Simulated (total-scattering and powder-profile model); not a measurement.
# Ripples and resolution in the pair distribution function of SrAl₂Si₂

SrAl₂Si₂, trigonal, space group P3̄m1 (No. 164); a = 4.190 Å and c = 7.439 Å (computed by DFT). G(r) was computed from the structure for neutrons, with the data cut at Q = 8 and 30 Å⁻¹.

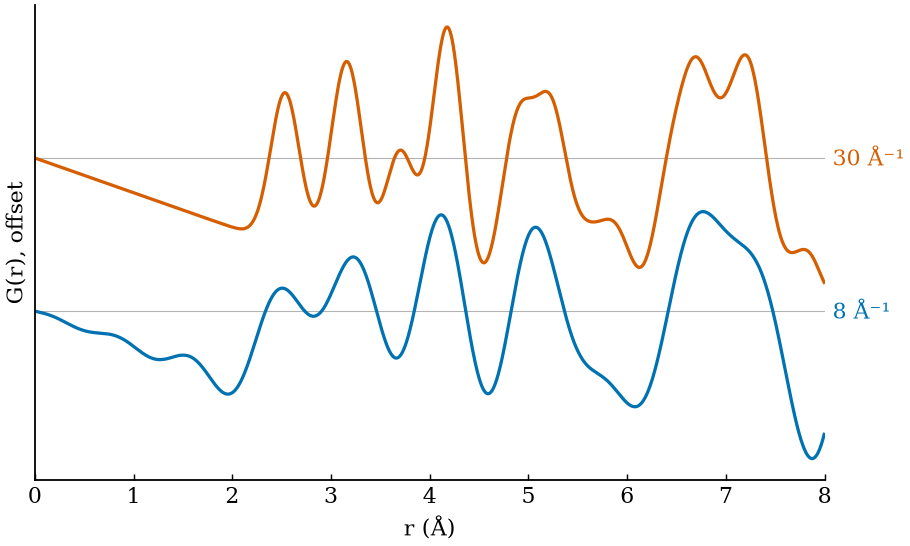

Two distances can be told apart only if they differ by about π/Q_max, which is 0.39 Å at 8 Å⁻¹ and 0.10 Å at 30 Å⁻¹. Thermal motion sets another limit: the pairs at the first distance alone give a peak about 0.35 Å wide, however far the data go. The cut also leaves ripples around every peak, with a period of about 2π/Q_max, 0.79 Å in the lowest curve. They are no distances, though they look like small peaks.
